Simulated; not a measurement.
# Run report: Sr2Bi3, geometry relaxation (part 1 of 3)

- system: Sr2Bi3 (Pnna, 20 atoms in the cell)
- method: DFT PBE, scalar-relativistic, plane waves, PAW, no spin polarisation

The structure derives from a Materials Project entry. It belongs to a series of runs on one base structure; here: structure listed in a database for this formula (Pnna, No. 52).

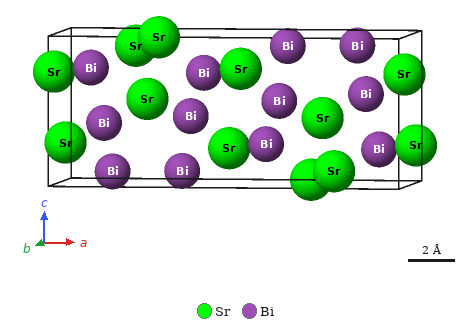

*The starting structure (spheres-only view of the cell of the calculation, seen at an oblique angle).*

## The input
```yaml
crystal:
  lattice:
    - [15.68021786, 0.0, 0.0]
    - [0.0, 6.86928099, 0.0]
    - [0.0, 0.0, 6.66097917]
  atoms:
    - { symbol: Sr, position: [0.25, 0.0, 0.94103069] }
    - { symbol: Sr, position: [0.25, 0.5, 0.55896931] }
    - { symbol: Sr, position: [0.75, 0.0, 0.05896931] }
    - { symbol: Sr, position: [0.75, 0.5, 0.44103069] }
    - { symbol: Sr, position: [0.99989653, 0.75, 0.75] }
    - { symbol: Sr, position: [0.50010347, 0.25, 0.75] }
    - { symbol: Sr, position: [0.00010347, 0.25, 0.25] }
    - { symbol: Sr, position: [0.49989653, 0.75, 0.25] }
    - { symbol: Bi, position: [0.42751201, 0.75, 0.75] }
    - { symbol: Bi, position: [0.07248799, 0.25, 0.75] }
    - { symbol: Bi, position: [0.57248799, 0.25, 0.25] }
    - { symbol: Bi, position: [0.92751201, 0.75, 0.25] }
    - { symbol: Bi, position: [0.15486802, 0.93679175, 0.42192839] }
    - { symbol: Bi, position: [0.34513198, 0.06320825, 0.42192839] }
    - { symbol: Bi, position: [0.34513198, 0.43679175, 0.07807161] }
    - { symbol: Bi, position: [0.15486802, 0.56320825, 0.07807161] }
    - { symbol: Bi, position: [0.84513198, 0.06320825, 0.57807161] }
    - { symbol: Bi, position: [0.65486802, 0.93679175, 0.57807161] }
    - { symbol: Bi, position: [0.65486802, 0.56320825, 0.92192839] }
    - { symbol: Bi, position: [0.84513198, 0.43679175, 0.92192839] }
basis:
  ecutwfc: 420
kpoints:
  mp_grid: { grid: [4, 6, 6] }
hamiltonian:
  xc: pbe
scf:
  occupations: { method: gaussian, width: 0.1 }
output:
  forces: true
  stress: true
  eigenvalues: true
relax:
  adjacent_minimum: "off"
  f_tol: 0.01
  max_steps: 80
  cell: { stress_tol: 0.05 }
```

Run on 4 threads of AMD EPYC (Zen 3), 192 GiB of memory available, shared host.

Run as:
```bash
dft run input.yaml --threads 4 --pin off --max-ram 10240MiB --backend cpu --events-out ev --progress --plain --runs-dir out
```

## Log
```
Engine: dft, x86_64-unknown-linux-gnu
Pseudopotentials: kind: paw
Pseudopotential: Sr, paw, valence charge 10, recommended cutoff 420 eV (normal), Sr.paw
Pseudopotential: Bi, paw, valence charge 15, recommended cutoff 420 eV (normal), Bi.paw
Functional definition: PBE
  parameter kappa = 0.804
  parameter beta = 0.06672455060314922
  exchange = pbe_x(kappa = kappa, mu = beta*pi^2/3)
  correlation = pbe_c(beta = beta)
Crystal: 20 atoms, lattice volume = 717.466 Å³
Basis set: ecut = 420 eV, 14041 PW (Γ), exchange–correlation on 216×96×90 points (8 copies of the dense FFT grid, shifted against one another)
Bands: 156, of which v1, the nominal top of the filled ones, is band 130 counted from 1 (129 counted from 0)
Symmetry: 8 space group operations
Space group: Pnna (ITA 52), of the structure as read, at distance tolerance 9.0e-5 Å
k-points: 48 of 144
Non-local potential: Sr, projectors of the file, l = 0: 3, l = 1: 2, l = 2: 2
Non-local potential: Bi, projectors of the file, l = 0: 2, l = 1: 2, l = 2: 2, l = 3: 2
PAW form: soft (Blöchl's): semilocal exchange-correlation on the pseudo side does not see the compensation charge
PAW one-centre angular grid: Sr, 110 points (default); XC on 64 Gauss nodes
PAW one-centre angular grid: Bi, 590 points (default); XC on 64 Gauss nodes
Initial density: superposition of atomic densities (neutral atoms: chi_scale 0, normalization atom), corrected by the library's trained network
Initial wavefunctions: pseudopotential atomic-orbital guess
Functional: x = pbe(κ = 0.804, μ = 0.2195149727645171), c = pbe(β = 0.06672455060314922)
SCF iter   1: F=—  HF=-177126.563533 eV  |F-HF|=—  |Δ(HF+E_count)|=         —  Δρ=1.38e-3  dr2=2.80e-2  ethr=1.77e-3  ⟨swp⟩=10.1  Hψ=36383  notcnv=0  defer=69
preconditioner: auto → Kerker (q_TF=auto, 2.304 Å⁻¹)  [metal: Δε(μ)=0.021 eV  Ē_g=6.854 eV  σ=0.100 eV  W_gap=0.12  n_scr=158 (ndim 8)  ℏωp=12.1 eV  f_vac=0.000  D(μ)=4.75/eV (n_scr^D=16)]
SCF iter   2: F=—  HF=-177126.565665 eV  |F-HF|=—  |Δ(HF+E_count)|=   2.13e-3  Δρ=9.59e-4  dr2=1.97e-2  ethr=1.08e-5  ⟨swp⟩=3.1  Hψ=17645  notcnv=0  defer=83
SCF iter   3: F=—  HF=-177126.564000 eV  |F-HF|=—  |Δ(HF+E_count)|=   1.67e-3  Δρ=4.32e-4  dr2=3.62e-3  ethr=7.57e-6  ⟨swp⟩=2.7  Hψ=11406  notcnv=0  defer=83
SCF iter   4: F=—  HF=-177126.563282 eV  |F-HF|=—  |Δ(HF+E_count)|=   7.18e-4  Δρ=2.44e-4  dr2=4.70e-4  ethr=1.39e-6  ⟨swp⟩=2.0  Hψ=8306  notcnv=0  defer=83
SCF iter   5: F=—  HF=-177126.563162 eV  |F-HF|=—  |Δ(HF+E_count)|=   1.20e-4  Δρ=7.14e-5  dr2=5.85e-5  ethr=1.81e-7  ⟨swp⟩=2.0  Hψ=11927  notcnv=0  defer=83
SCF iter   6: F=—  HF=-177126.563101 eV  |F-HF|=—  |Δ(HF+E_count)|=   6.05e-5  Δρ=1.27e-5  dr2=2.60e-6  ethr=2.25e-8  ⟨swp⟩=2.0  Hψ=12610  notcnv=0  defer=83
SCF iter   7: F=—  HF=-177126.563101 eV  |F-HF|=—  |Δ(HF+E_count)|=   2.66e-8  Δρ=4.97e-6  dr2=4.01e-7  ethr=1.00e-9  ⟨swp⟩=2.0  Hψ=8254  notcnv=0  defer=83
SCF iter   8: F=-177126.563101 eV  HF=-177126.563101 eV  |F-HF|=2.91e-8  |Δ(HF+E_count)|=   1.32e-8  Δρ=1.85e-6  dr2=6.46e-8  ethr=3.85e-11  ⟨swp⟩=14.1  Hψ=43089  notcnv=0
SCF 1 converged in 8 iterations: F = -177126.563101 eV  dr2 = 6.46e-8
  greatest PAW one-centre occupation: 0.987 electrons in one spin orbital (limit 2), on the Bi atom at site 19 (counted from 0), in its partial waves of l = 2
relax step   1: F+E_penalty+E_count = -177126.56310102 eV  Δ(F+E_penalty+E_count) = +0.000e0 eV  max|allowed force component| = 9.928e-2 eV/Å  Δτ_max = 0.0000 Å  P = +0.409 GPa  Ω = 717.466 Å³  (8 SCF iters, dr2 threshold 1.00e-7 eV, accepted)
Crystal: 20 atoms, lattice volume = 726.648 Å³
Basis set: ecut = 420 eV, 14197 PW (Γ), exchange–correlation on 216×96×90 points (8 copies of the dense FFT grid, shifted against one another)
Initial density: handed on by an earlier stage of this run
Initial wavefunctions: those handed on with the density
iter 1 solved again at ethr=6.30e-6 eV; its pass at ethr=3.10e-3 eV (dr2=1.64e-2 eV) is discarded
SCF iter   1: F=—  HF=-177126.586918 eV  |F-HF|=—  |Δ(HF+E_count)|=         —  Δρ=1.15e-3  dr2=1.76e-2  ethr=6.30e-6  ⟨swp⟩=2.5  Hψ=42116  notcnv=0
preconditioner: auto → Kerker (q_TF=auto, 2.299 Å⁻¹)  [metal: Δε(μ)=0.002 eV  Ē_g=6.833 eV  σ=0.100 eV  W_gap=0.01  n_scr=158 (ndim 8)  ℏωp=12.0 eV  f_vac=0.000  D(μ)=4.98/eV (n_scr^D=16)]
SCF iter   2: F=—  HF=-177126.583486 eV  |F-HF|=—  |Δ(HF+E_count)|=   3.43e-3  Δρ=6.67e-4  dr2=6.76e-3  ethr=6.30e-6  ⟨swp⟩=2.0  Hψ=12477  notcnv=0
SCF iter   3: F=—  HF=-177126.581529 eV  |F-HF|=—  |Δ(HF+E_count)|=   1.96e-3  Δρ=1.45e-4  dr2=4.87e-4  ethr=2.60e-6  ⟨swp⟩=3.0  Hψ=13510  notcnv=0
SCF iter   4: F=—  HF=-177126.581413 eV  |F-HF|=—  |Δ(HF+E_count)|=   1.16e-4  Δρ=4.27e-5  dr2=3.52e-5  ethr=1.87e-7  ⟨swp⟩=2.0  Hψ=8748  notcnv=0
SCF iter   5: F=—  HF=-177126.581414 eV  |F-HF|=—  |Δ(HF+E_count)|=   3.92e-7  Δρ=1.40e-5  dr2=2.67e-6  ethr=1.36e-8  ⟨swp⟩=2.1  Hψ=10727  notcnv=0
SCF iter   6: F=-177126.581414 eV  HF=-177126.581414 eV  |F-HF|=6.23e-8  |Δ(HF+E_count)|=   2.18e-7  Δρ=3.69e-6  dr2=2.32e-7  ethr=2.79e-10  ⟨swp⟩=10.7  Hψ=40094  notcnv=0
SCF 2 converged in 6 iterations: F = -177126.581414 eV  dr2 = 2.32e-7
  greatest PAW one-centre occupation: 0.987 electrons in one spin orbital (limit 2), on the Bi atom at site 18 (counted from 0), in its partial waves of l = 2
relax step   2: F+E_penalty+E_count = -177126.58141378 eV  Δ(F+E_penalty+E_count) = -1.831e-2 eV  max|allowed force component| = 3.227e-2 eV/Å  Δτ_max = 0.0333 Å  P = -0.121 GPa  Ω = 726.648 Å³  energy of the carried Pulay correction = -1.001e-3 eV  (6 SCF iters, dr2 threshold 7.26e-7 eV, accepted)
Crystal: 20 atoms, lattice volume = 724.879 Å³
Basis set: ecut = 420 eV, 14165 PW (Γ), exchange–correlation on 216×96×90 points (8 copies of the dense FFT grid, shifted against one another)
iter 1 solved again at ethr=2.50e-7 eV; its pass at ethr=3.10e-3 eV (dr2=6.49e-4 eV) is discarded
SCF iter   1: F=—  HF=-177126.584146 eV  |F-HF|=—  |Δ(HF+E_count)|=         —  Δρ=2.26e-4  dr2=5.77e-4  ethr=2.50e-7  ⟨swp⟩=3.2  Hψ=36637  notcnv=0
preconditioner: auto → Kerker (q_TF=auto, 2.300 Å⁻¹)  [metal: Δε(μ)=0.009 eV  Ē_g=6.830 eV  σ=0.100 eV  W_gap=0.05  n_scr=158 (ndim 8)  ℏωp=12.0 eV  f_vac=0.000  D(μ)=5.01/eV (n_scr^D=16)]
SCF iter   2: F=—  HF=-177126.584007 eV  |F-HF|=—  |Δ(HF+E_count)|=   1.39e-4  Δρ=1.27e-4  dr2=1.92e-4  ethr=2.22e-7  ⟨swp⟩=2.0  Hψ=13351  notcnv=0
SCF iter   3: F=—  HF=-177126.583972 eV  |F-HF|=—  |Δ(HF+E_count)|=   3.42e-5  Δρ=2.42e-5  dr2=8.20e-6  ethr=7.38e-8  ⟨swp⟩=2.2  Hψ=13307  notcnv=0
SCF iter   4: F=—  HF=-177126.583967 eV  |F-HF|=—  |Δ(HF+E_count)|=   5.67e-6  Δρ=6.59e-6  dr2=7.27e-7  ethr=3.15e-9  ⟨swp⟩=2.0  Hψ=8748  notcnv=0
SCF iter   5: F=-177126.583967 eV  HF=-177126.583967 eV  |F-HF|=2.98e-8  |Δ(HF+E_count)|=   1.12e-7  Δρ=2.30e-6  dr2=8.90e-8  ethr=4.99e-11  ⟨swp⟩=9.9  Hψ=38556  notcnv=0
SCF 3 converged in 5 iterations: F = -177126.583967 eV  dr2 = 8.90e-8
  greatest PAW one-centre occupation: 0.987 electrons in one spin orbital (limit 2), on the Bi atom at site 16 (counted from 0), in its partial waves of l = 2
relax step   3: F+E_penalty+E_count = -177126.58396678 eV  Δ(F+E_penalty+E_count) = -2.553e-3 eV  max|allowed force component| = 1.137e-2 eV/Å  Δτ_max = 0.0053 Å  P = -0.025 GPa  Ω = 724.879 Å³  energy of the carried Pulay correction = -8.091e-4 eV  (5 SCF iters, dr2 threshold 1.30e-7 eV, accepted)
Crystal: 20 atoms, lattice volume = 724.339 Å³
iter 1 solved again at ethr=3.61e-7 eV; its pass at ethr=3.10e-3 eV (dr2=9.38e-4 eV) is discarded
SCF iter   1: F=—  HF=-177126.584293 eV  |F-HF|=—  |Δ(HF+E_count)|=         —  Δρ=2.69e-4  dr2=7.90e-4  ethr=3.61e-7  ⟨swp⟩=3.0  Hψ=36826  notcnv=0
preconditioner: auto → Kerker (q_TF=auto, 2.300 Å⁻¹)  [metal: Δε(μ)=0.016 eV  Ē_g=6.830 eV  σ=0.100 eV  W_gap=0.09  n_scr=158 (ndim 8)  ℏωp=12.0 eV  f_vac=0.000  D(μ)=5.12/eV (n_scr^D=16)]
SCF iter   2: F=—  HF=-177126.584129 eV  |F-HF|=—  |Δ(HF+E_count)|=   1.64e-4  Δρ=1.48e-4  dr2=2.59e-4  ethr=3.04e-7  ⟨swp⟩=2.0  Hψ=13231  notcnv=0
SCF iter   3: F=—  HF=-177126.584064 eV  |F-HF|=—  |Δ(HF+E_count)|=   6.49e-5  Δρ=2.92e-5  dr2=1.79e-5  ethr=9.94e-8  ⟨swp⟩=2.0  Hψ=11433  notcnv=0
SCF iter   4: F=—  HF=-177126.584058 eV  |F-HF|=—  |Δ(HF+E_count)|=   5.91e-6  Δρ=1.01e-5  dr2=2.23e-6  ethr=6.90e-9  ⟨swp⟩=2.0  Hψ=8747  notcnv=0
SCF iter   5: F=—  HF=-177126.584058 eV  |F-HF|=—  |Δ(HF+E_count)|=   1.61e-7  Δρ=3.90e-6  dr2=2.82e-7  ethr=8.57e-10  ⟨swp⟩=2.9  Hψ=14170  notcnv=0
SCF iter   6: F=—  HF=-177126.584058 eV  |F-HF|=—  |Δ(HF+E_count)|=   2.72e-8  Δρ=1.34e-6  dr2=3.31e-8  ethr=1.09e-10  ⟨swp⟩=2.0  Hψ=9325  notcnv=0
SCF iter   7: F=-177126.584058 eV  HF=-177126.584058 eV  |F-HF|=5.82e-10  |Δ(HF+E_count)|=  5.53e-10  Δρ=4.60e-7  dr2=3.41e-9  ethr=3.11e-12  ⟨swp⟩=8.9  Hψ=35288  notcnv=0
SCF 4 converged in 7 iterations: F = -177126.584058 eV  dr2 = 3.41e-9
relax step   4: F+E_penalty+E_count = -177126.58405799 eV  Δ(F+E_penalty+E_count) = -9.121e-5 eV  max|allowed force component| = 1.041e-2 eV/Å  Δτ_max = 0.0084 Å  P = -0.012 GPa  Ω = 724.339 Å³  energy of the carried Pulay correction = -7.505e-4 eV  (7 SCF iters, dr2 threshold 8.08e-9 eV, accepted)
Crystal: 20 atoms, lattice volume = 724.109 Å³
Basis set: ecut = 420 eV, 14169 PW (Γ), exchange–correlation on 216×96×90 points (8 copies of the dense FFT grid, shifted against one another)
iter 1 solved again at ethr=1.61e-7 eV; its pass at ethr=3.10e-3 eV (dr2=4.18e-4 eV) is discarded
SCF iter   1: F=—  HF=-177126.584594 eV  |F-HF|=—  |Δ(HF+E_count)|=         —  Δρ=1.68e-4  dr2=5.28e-4  ethr=1.61e-7  ⟨swp⟩=3.1  Hψ=36566  notcnv=0
preconditioner: auto → Kerker (q_TF=auto, 2.300 Å⁻¹)  [metal: Δε(μ)=0.011 eV  Ē_g=6.833 eV  σ=0.100 eV  W_gap=0.06  n_scr=158 (ndim 8)  ℏωp=12.0 eV  f_vac=0.000  D(μ)=5.08/eV (n_scr^D=16)]
SCF iter   2: F=—  HF=-177126.584490 eV  |F-HF|=—  |Δ(HF+E_count)|=   1.03e-4  Δρ=9.47e-5  dr2=1.89e-4  ethr=1.61e-7  ⟨swp⟩=1.8  Hψ=11281  notcnv=0
SCF iter   3: F=—  HF=-177126.584453 eV  |F-HF|=—  |Δ(HF+E_count)|=   3.71e-5  Δρ=1.81e-5  dr2=8.69e-6  ethr=7.28e-8  ⟨swp⟩=2.0  Hψ=10379  notcnv=0
SCF iter   4: F=—  HF=-177126.584480 eV  |F-HF|=—  |Δ(HF+E_count)|=   2.68e-5  Δρ=7.07e-6  dr2=7.81e-7  ethr=3.34e-9  ⟨swp⟩=2.0  Hψ=10407  notcnv=0
SCF iter   5: F=—  HF=-177126.584480 eV  |F-HF|=—  |Δ(HF+E_count)|=   1.05e-8  Δρ=2.05e-6  dr2=7.77e-8  ethr=3.00e-10  ⟨swp⟩=2.0  Hψ=9222  notcnv=0
SCF iter   6: F=—  HF=-177126.584480 eV  |F-HF|=—  |Δ(HF+E_count)|=   8.88e-9  Δρ=8.14e-7  dr2=1.04e-8  ethr=2.99e-11  ⟨swp⟩=2.0  Hψ=10709  notcnv=0
SCF iter   7: F=-177126.584480 eV  HF=-177126.584480 eV  |F-HF|=6.69e-10  |Δ(HF+E_count)|=   1.78e-9  Δρ=2.64e-7  dr2=1.49e-9  ethr=2.60e-12  ⟨swp⟩=8.4  Hψ=29901  notcnv=0
SCF 5 converged in 7 iterations: F = -177126.584480 eV  dr2 = 1.49e-9
relax step   5: F+E_penalty+E_count = -177126.58447992 eV  Δ(F+E_penalty+E_count) = -4.219e-4 eV  max|allowed force component| = 2.293e-3 eV/Å  Δτ_max = 0.0050 Å  P = +0.002 GPa  Ω = 724.109 Å³  energy of the carried Pulay correction = -7.255e-4 eV  (7 SCF iters, dr2 threshold 6.77e-9 eV, accepted)
Initial wavefunctions: pseudopotential atomic-orbital guess (no wavefunctions were taken with the density)
iter 1 solved again at ethr=8.95e-7 eV; its pass at ethr=3.10e-3 eV (dr2=2.33e-3 eV) is discarded
SCF iter   1: F=—  HF=-177126.584503 eV  |F-HF|=—  |Δ(HF+E_count)|=         —  Δρ=5.52e-5  dr2=5.50e-7  ethr=8.95e-7  ⟨swp⟩=4.1  Hψ=60394  notcnv=0
eigensolver tolerance schedule: the retry pair's looser diagonalisation over-reported the residual by 4229.67 of it (diagonalisation noise at an unbounded share of the residual, at the tolerance the schedule requests for it); recorded, not acted on — ethr = c·dr2/N_el stays at c = 1.0e-1
preconditioner: auto → Kerker (q_TF=auto, 2.300 Å⁻¹)  [metal: Δε(μ)=0.012 eV  Ē_g=6.833 eV  σ=0.100 eV  W_gap=0.07  n_scr=158 (ndim 8)  ℏωp=12.0 eV  f_vac=0.000  D(μ)=5.07/eV (n_scr^D=16)]
SCF iter   2: F=—  HF=-177126.585120 eV  |F-HF|=—  |Δ(HF+E_count)|=   6.18e-4  Δρ=2.80e-5  dr2=1.48e-7  ethr=2.12e-10  ⟨swp⟩=3.8  Hψ=20662  notcnv=0
SCF iter   3: F=—  HF=-177126.585201 eV  |F-HF|=—  |Δ(HF+E_count)|=   8.07e-5  Δρ=1.07e-6  dr2=2.77e-9  ethr=5.68e-11  ⟨swp⟩=2.0  Hψ=10413  notcnv=0
SCF iter   4: F=—  HF=-177126.585201 eV  |F-HF|=—  |Δ(HF+E_count)|=   3.94e-8  Δρ=3.38e-7  dr2=4.66e-10  ethr=1.00e-12  ⟨swp⟩=10.4  Hψ=37493  notcnv=0
SCF iter   5: F=-177126.585201 eV  HF=-177126.585201 eV  |F-HF|=5.82e-11  |Δ(HF+E_count)|=   1.48e-9  Δρ=1.16e-7  dr2=9.76e-11  ethr=1.00e-12  ⟨swp⟩=4.8  Hψ=23246  notcnv=0
SCF 6 converged in 5 iterations: F = -177126.585201 eV  dr2 = 9.76e-11
relax step   6: F+E_penalty+E_count = -177126.58520100 eV  Δ(F+E_penalty+E_count) = -7.211e-4 eV  max|allowed force component| = 2.294e-3 eV/Å  Δτ_max = 0.0000 Å  P = +0.002 GPa  Ω = 724.109 Å³  stress off target by 4.50e-3 GPa  SCF on the basis re-selected at this cell (its energy is not comparable with the rows above)  (5 SCF iters)
```

The PBE cell relaxation behind this (20 atoms in its input) took 18 min on 4 threads of AMD EPYC 7R43 (Zen 3). The machine was shared, and the program was a development build.
